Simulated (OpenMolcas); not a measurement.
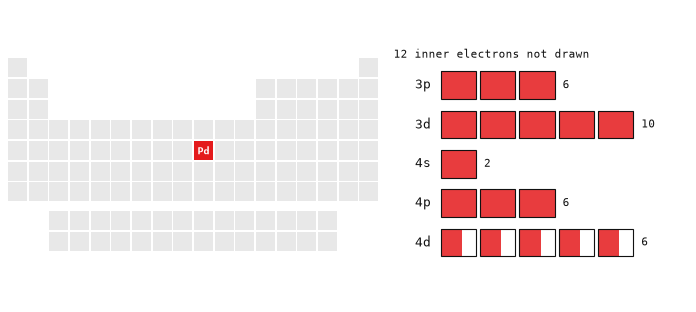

Fig. 1: Left, the place of palladium in the periodic table; right, the outer shells of the leading configuration of the lowest level: a box for each of the 2l + 1 orbitals, shaded by the share of the shell that is filled, with the electron count at the right.

## Multiconfigurational calculation, with input and output: Pd⁴⁺

Pd⁴⁺. Computed at this level: state-averaged SS-CASPT2, IPEA shift 0.25, imaginary shift 0.3 hartree, closed shells 4s 4p correlated, active space 6 electrons in the shell 4d, basis ANO-RCC-VDZP, DKH2 scalar Hamiltonian, spin-orbit coupling by RASSI with atomic mean-field integrals (OpenMolcas).

The input:
```
&GATEWAY
Coord
1

Pd 0.0 0.0 0.0
Basis=ANO-RCC-VDZP
Group=XYZ
NoMove
AngMom=0.0 0.0 0.0
AMFI
&SEWARD
&RASSCF
FileOrb=start.orb
Symmetry=1
Spin=5
nActEl=6 0 0
Inactive=9 9
Ras2=5 0
CIRoot=5 5 1
SDav=5
CIMx=300
Iter=120 100
PrWF=0.3
OrbListing=Nothing
MaxOrb=0
Atom
>>> COPY $Project.JobIph JOB001
&RASSCF
FileOrb=start.orb
Symmetry=1
Spin=3
nActEl=6 0 0
Inactive=9 9
Ras2=5 0
CIRoot=45 45 1
SDav=45
CIMx=300
Iter=120 100
PrWF=0.3
OrbListing=Nothing
MaxOrb=0
Atom
>>> COPY $Project.JobIph JOB002
&RASSCF
FileOrb=start.orb
Symmetry=1
Spin=1
nActEl=6 0 0
Inactive=9 9
Ras2=5 0
CIRoot=50 50 1
SDav=50
CIMx=300
Iter=120 100
PrWF=0.3
OrbListing=Nothing
MaxOrb=0
Atom
>>> COPY $Project.JobIph JOB003
&RASSI
NrOfJobIphs=3 5 45 50
1 2 3 4 5
1 2 3 4 5 6 7 8 9 10 11 12 13 14 15 16 17 18 19 20 21 22 23 24 25 26 27
28 29 30 31 32 33 34 35 36 37 38 39 40 41 42 43 44 45
1 2 3 4 5 6 7 8 9 10 11 12 13 14 15 16 17 18 19 20 21 22 23 24 25 26 27
28 29 30 31 32 33 34 35 36 37 38 39 40 41 42 43 44 45 46 47 48 49 50
IphNames
JOB001
JOB002
JOB003
EJob
SpinOrbit
DIPRint=1.0
SOCoupling=1000.0
Subsets=2
MEES
Property=10
'ANGMOM' 1 'ANGMOM' 2 'ANGMOM' 3 'MLTPL  1' 1 'MLTPL  1' 2 'MLTPL  1' 3
'AMFI' 1 'AMFI' 2 'AMFI' 3 'MLTPL  2' 6
SOProperty=3
'ANGMOM' 1 'ANGMOM' 2 'ANGMOM' 3
>>> COPY JOB001 $Project.JobIph
&CASPT2
Multistate=5 1 2 3 4 5
Frozen=8 6
IPEA=0.25
Imaginary=0.3
MaxIter=60
WThr=0.0 0.3 0.05
PrWF=0.5
NoMix
>>> COPY JOB002 $Project.JobIph
&CASPT2
Multistate=45 1 2 3 4 5 6 7 8 9 10 11 12 13 14 15 16 17 18 19 20 21 22
23 24 25 26 27 28 29 30 31 32 33 34 35 36 37 38 39 40 41 42 43 44 45
Frozen=8 6
IPEA=0.25
Imaginary=0.3
MaxIter=60
WThr=0.0 0.3 0.05
PrWF=0.5
NoMix
>>> COPY JOB003 $Project.JobIph
&CASPT2
Multistate=50 1 2 3 4 5 6 7 8 9 10 11 12 13 14 15 16 17 18 19 20 21 22
23 24 25 26 27 28 29 30 31 32 33 34 35 36 37 38 39 40 41 42 43 44 45 46
47 48 49 50
Frozen=8 6
IPEA=0.25
Imaginary=0.3
MaxIter=60
WThr=0.0 0.3 0.05
PrWF=0.5
NoMix
```

The file start.orb holds starting orbitals from an earlier step. A driver script formed the levels outside the program, from RASSI's spin-orbit matrix and the CASPT2 energies (for multi-state variants, the effective Hamiltonian), averaged over the components of each term or state. The log and the time are those of the CASPT2 step.

Run as:
```bash
OMP_NUM_THREADS=1 MOLCAS_MEM=1689 MOLCAS_PROJECT=a pymolcas a.inp > a.log  # once for each step of the input, in one work folder
```

The program's output (extracts):
```
--- CASPT2 ---
Orbital specifications:
      -----------------------

      Symmetry species                           1   2
                                                ag  au
      Frozen orbitals                            8   6
      Inactive orbitals                          1   3
      Active orbitals                            5   0
      Secondary orbitals                         7  13
      Deleted orbitals                           0   0
      Number of basis functions                 21  22
Type of calculation                        MS-CASPT2
      Fock operator                              state-specific
      IPEA shift                                 0.25
      Real shift                                 0.00
      Imaginary shift                            0.30
      The input orbitals will be transformed to quasi-canonical
Reference energy:       -5038.1638565188
      E2 (Non-variational):      -0.2482142968
      Shift correction:          -0.0008418865
      E2 (Variational):          -0.2490561833
      Total energy:           -5038.4129127021
      Residual norm:              0.0000000410
      Reference weight:           0.95568
      Contributions to the CASPT2 correlation energy
      Active & Virtual Only:         -0.0782826606
      One Inactive Excited:          -0.1170890421
      Two Inactive Excited:          -0.0528425940
Reference energy:       -5038.1638565188
      E2 (Non-variational):      -0.2482145342
      Shift correction:          -0.0008419660
      E2 (Variational):          -0.2490565002
      Total energy:           -5038.4129130190
      Residual norm:              0.0000000412
      Reference weight:           0.95568
      Contributions to the CASPT2 correlation energy
      Active & Virtual Only:         -0.0782829880
      One Inactive Excited:          -0.1170889708
      Two Inactive Excited:          -0.0528425754
::    CASPT2 Root  1     Total energy:  -5038.41291270
::    CASPT2 Root  2     Total energy:  -5038.41291302
::    CASPT2 Root  3     Total energy:  -5038.41291176
::    CASPT2 Root  4     Total energy:  -5038.41291227
::    CASPT2 Root  5     Total energy:  -5038.41291099
::    MS-CASPT2 Root  1     Total energy:  -5038.41291333
::    MS-CASPT2 Root  2     Total energy:  -5038.41291299
::    MS-CASPT2 Root  3     Total energy:  -5038.41291206
::    MS-CASPT2 Root  4     Total energy:  -5038.41291161
::    MS-CASPT2 Root  5     Total energy:  -5038.41291076
--- CASPT2 ---
Orbital specifications:
      -----------------------

      Symmetry species                           1   2
                                                ag  au
      Frozen orbitals                            8   6
      Inactive orbitals                          1   3
      Active orbitals                            5   0
      Secondary orbitals                         7  13
      Deleted orbitals                           0   0
      Number of basis functions                 21  22
Type of calculation                        MS-CASPT2
      Fock operator                              state-specific
      IPEA shift                                 0.25
      Real shift                                 0.00
      Imaginary shift                            0.30
      The input orbitals will be transformed to quasi-canonical
Reference energy:       -5038.0677721727
      E2 (Non-variational):      -0.2522554373
      Shift correction:          -0.0008574155
      E2 (Variational):          -0.2531128528
      Total energy:           -5038.3208850256
      Residual norm:              0.0000005761
      Reference weight:           0.95480
      Contributions to the CASPT2 correlation energy
      Active & Virtual Only:         -0.0749271465
      One Inactive Excited:          -0.1290890209
      Two Inactive Excited:          -0.0482392699
Reference energy:       -5038.0677721727
      E2 (Non-variational):      -0.2520347306
      Shift correction:          -0.0008542521
      E2 (Variational):          -0.2528889827
      Total energy:           -5038.3206611554
      Residual norm:              0.0000005720
      Reference weight:           0.95489
      Contributions to the CASPT2 correlation energy
      Active & Virtual Only:         -0.0749045504
      One Inactive Excited:          -0.1289690197
      Two Inactive Excited:          -0.0481611605
::    CASPT2 Root  1     Total energy:  -5038.32088503
::    CASPT2 Root  2     Total energy:  -5038.32066116
::    CASPT2 Root  3     Total energy:  -5038.32062035
::    CASPT2 Root  4     Total energy:  -5038.32066725
::    CASPT2 Root  5     Total energy:  -5038.32067124
::    CASPT2 Root  6     Total energy:  -5038.32074232
::    CASPT2 Root  7     Total energy:  -5038.32073678
::    CASPT2 Root  8     Total energy:  -5038.32064738
::    CASPT2 Root  9     Total energy:  -5038.32079269
::    CASPT2 Root 10     Total energy:  -5038.32081888
::    CASPT2 Root 11     Total energy:  -5038.32064230
::    CASPT2 Root 12     Total energy:  -5038.32128167
::    CASPT2 Root 13     Total energy:  -5038.32129344
::    CASPT2 Root 14     Total energy:  -5038.32128024
::    CASPT2 Root 15     Total energy:  -5038.31392115
::    CASPT2 Root 16     Total energy:  -5038.31406791
::    CASPT2 Root 17     Total energy:  -5038.31363121
::    CASPT2 Root 18     Total energy:  -5038.31400651
::    CASPT2 Root 19     Total energy:  -5038.31389584
::    CASPT2 Root 20     Total energy:  -5038.31359851
::    CASPT2 Root 21     Total energy:  -5038.31362912
::    CASPT2 Root 22     Total energy:  -5038.30095151
::    CASPT2 Root 23     Total energy:  -5038.30089510
::    CASPT2 Root 24     Total energy:  -5038.30085740
::    CASPT2 Root 25     Total energy:  -5038.30096069
::    CASPT2 Root 26     Total energy:  -5038.30086635
::    CASPT2 Root 27     Total energy:  -5038.30099540
::    CASPT2 Root 28     Total energy:  -5038.30144415
::    CASPT2 Root 29     Total energy:  -5038.30086832
::    CASPT2 Root 30     Total energy:  -5038.30086588
--- CASPT2 ---
Orbital specifications:
      -----------------------

      Symmetry species                           1   2
                                                ag  au
      Frozen orbitals                            8   6
      Inactive orbitals                          1   3
      Active orbitals                            5   0
      Secondary orbitals                         7  13
      Deleted orbitals                           0   0
      Number of basis functions                 21  22
Type of calculation                        MS-CASPT2
      Fock operator                              state-specific
      IPEA shift                                 0.25
      Real shift                                 0.00
      Imaginary shift                            0.30
      The input orbitals will be transformed to quasi-canonical
Reference energy:       -5038.0198319352
      E2 (Non-variational):      -0.2534804214
      Shift correction:          -0.0008673037
      E2 (Variational):          -0.2543477251
      Total energy:           -5038.2741796603
      Residual norm:              0.0000004201
      Reference weight:           0.95449
      Contributions to the CASPT2 correlation energy
      Active & Virtual Only:         -0.0730211173
      One Inactive Excited:          -0.1344969770
      Two Inactive Excited:          -0.0459623272
Reference energy:       -5038.0198319352
      E2 (Non-variational):      -0.2533208427
      Shift correction:          -0.0008661946
      E2 (Variational):          -0.2541870373
      Total energy:           -5038.2740189725
      Residual norm:              0.0000004338
      Reference weight:           0.95454
      Contributions to the CASPT2 correlation energy
      Active & Virtual Only:         -0.0729044396
      One Inactive Excited:          -0.1344885955
      Two Inactive Excited:          -0.0459278077
::    CASPT2 Root  1     Total energy:  -5038.27417966
::    CASPT2 Root  2     Total energy:  -5038.27401897
::    CASPT2 Root  3     Total energy:  -5038.27436831
::    CASPT2 Root  4     Total energy:  -5038.27403138
::    CASPT2 Root  5     Total energy:  -5038.27423128
::    CASPT2 Root  6     Total energy:  -5038.27400202
::    CASPT2 Root  7     Total energy:  -5038.27416696
::    CASPT2 Root  8     Total energy:  -5038.27416368
::    CASPT2 Root  9     Total energy:  -5038.27409330
::    CASPT2 Root 10     Total energy:  -5038.27389565
::    CASPT2 Root 11     Total energy:  -5038.27411582
::    CASPT2 Root 12     Total energy:  -5038.27396792
::    CASPT2 Root 13     Total energy:  -5038.27415250
::    CASPT2 Root 14     Total energy:  -5038.27008693
::    CASPT2 Root 15     Total energy:  -5038.26976422
::    CASPT2 Root 16     Total energy:  -5038.26991282
::    CASPT2 Root 17     Total energy:  -5038.26982242
::    CASPT2 Root 18     Total energy:  -5038.26986453
::    CASPT2 Root 19     Total energy:  -5038.26999200
::    CASPT2 Root 20     Total energy:  -5038.26974376
::    CASPT2 Root 21     Total energy:  -5038.27065004
::    CASPT2 Root 22     Total energy:  -5038.26994346
::    CASPT2 Root 23     Total energy:  -5038.25120919
::    CASPT2 Root 24     Total energy:  -5038.24870362
::    CASPT2 Root 25     Total energy:  -5038.24872584
::    CASPT2 Root 26     Total energy:  -5038.24873391
::    CASPT2 Root 27     Total energy:  -5038.24869551
::    CASPT2 Root 28     Total energy:  -5038.24868632
::    CASPT2 Root 29     Total energy:  -5038.21871240
::    CASPT2 Root 30     Total energy:  -5038.21890393
```

Spin-orbit levels, grouped by J and assigned (the lowest 15):

```tsv
Configuration	Level	E (cm⁻¹)	LS purity (%)	Landé g
4d⁶	⁵D₄	0	97	1.495
4d⁶	⁵D₃	2,202	99	1.497
4d⁶	⁵D₂	3,321	96	1.497
4d⁶	⁵D₁	4,126	96	1.498
4d⁶	⁵D₀	4,497	96	–
4d⁶	³P₂	19,710	93	1.485
4d⁶	J = 4 (even, mixed)	20,580	34	1.034
4d⁶	³H₆	21,340	96	1.161
4d⁶	³H₅	21,720	77	1.071
4d⁶	³F₃	23,610	81	1.030
4d⁶	J = 4 (even, mixed)	24,060	54	1.011
4d⁶	³F₂	24,300	95	0.685
4d⁶	³P₁	25,820	92	1.460
4d⁶	³P₀	26,630	79	–
4d⁶	³G₅	27,200	77	1.162
```

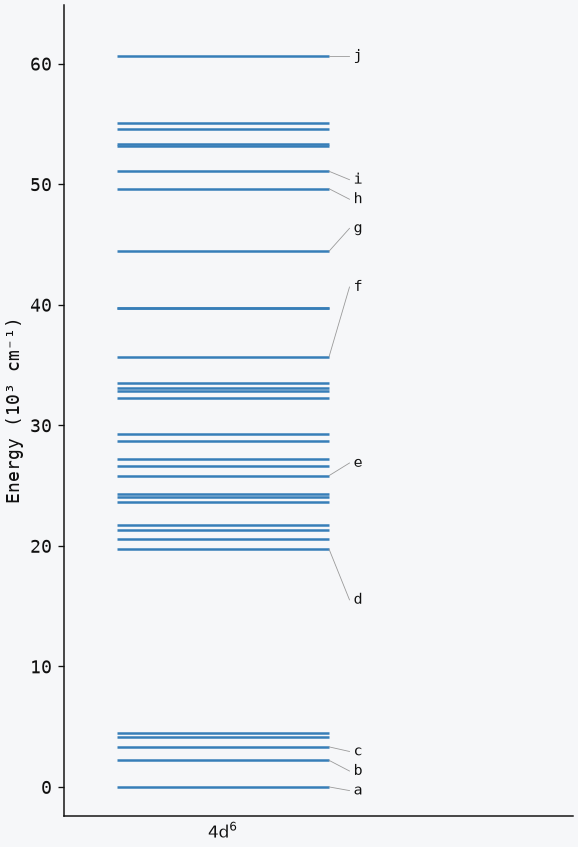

Fig. 2: The lowest computed levels of Pd⁴⁺, 10 of them lettered. a: 4d⁶ ⁵D₄ at 0; b: 4d⁶ ⁵D₃ at 2,200 cm⁻¹; c: 4d⁶ ⁵D₂ at 3,320 cm⁻¹; d: 4d⁶ ³P₂ at 19,700 cm⁻¹; e: 4d⁶ ³P₁ at 25,800 cm⁻¹; f: 4d⁶ ¹G₄ at 35,700 cm⁻¹; g: 4d⁶ ¹F₃ at 44,400 cm⁻¹; h: 4d⁶ ³P₀ at 49,600 cm⁻¹; i: 4d⁶ ³P₁ at 51,100 cm⁻¹; j: 4d⁶ ¹G₄ at 60,600 cm⁻¹.

Key numbers:

```
                                 quantity                                                                 value
                                  outcome                                                             converged
                             lowest level                                                               4d⁶ ⁵D₄
                      first excited level                                                   4d⁶ ⁵D₃, 2,202 cm⁻¹
      energy of the lowest spin-free term                                                   −5038.41291 hartree
    energy of the lowest spin-orbit level                                                   −5038.42448 hartree
                CASPT2 correlation energy                                                       −0.2491 hartree
largest spread among components of a term                                                            198.9 cm⁻¹
                  lowest reference weight                                                                 0.946
                                 hardware  1 thread of Arm Neoverse V2, 24 GiB of memory available, shared host
                                wall time                                                                 9.5 s
```

Notes:

The components of ¹G, which symmetry makes degenerate, are split by 199 cm⁻¹ in CASPT2, and those of 9 more by over 50 cm⁻¹. This is an artefact; the levels of such states rest on averages and are uncertain by about as much. The run is of multi-state type; this report uses its single-state energies. To bear in mind: small basis contracted for the neutral atom, rough for a high charge; only configurations of the active space are included.
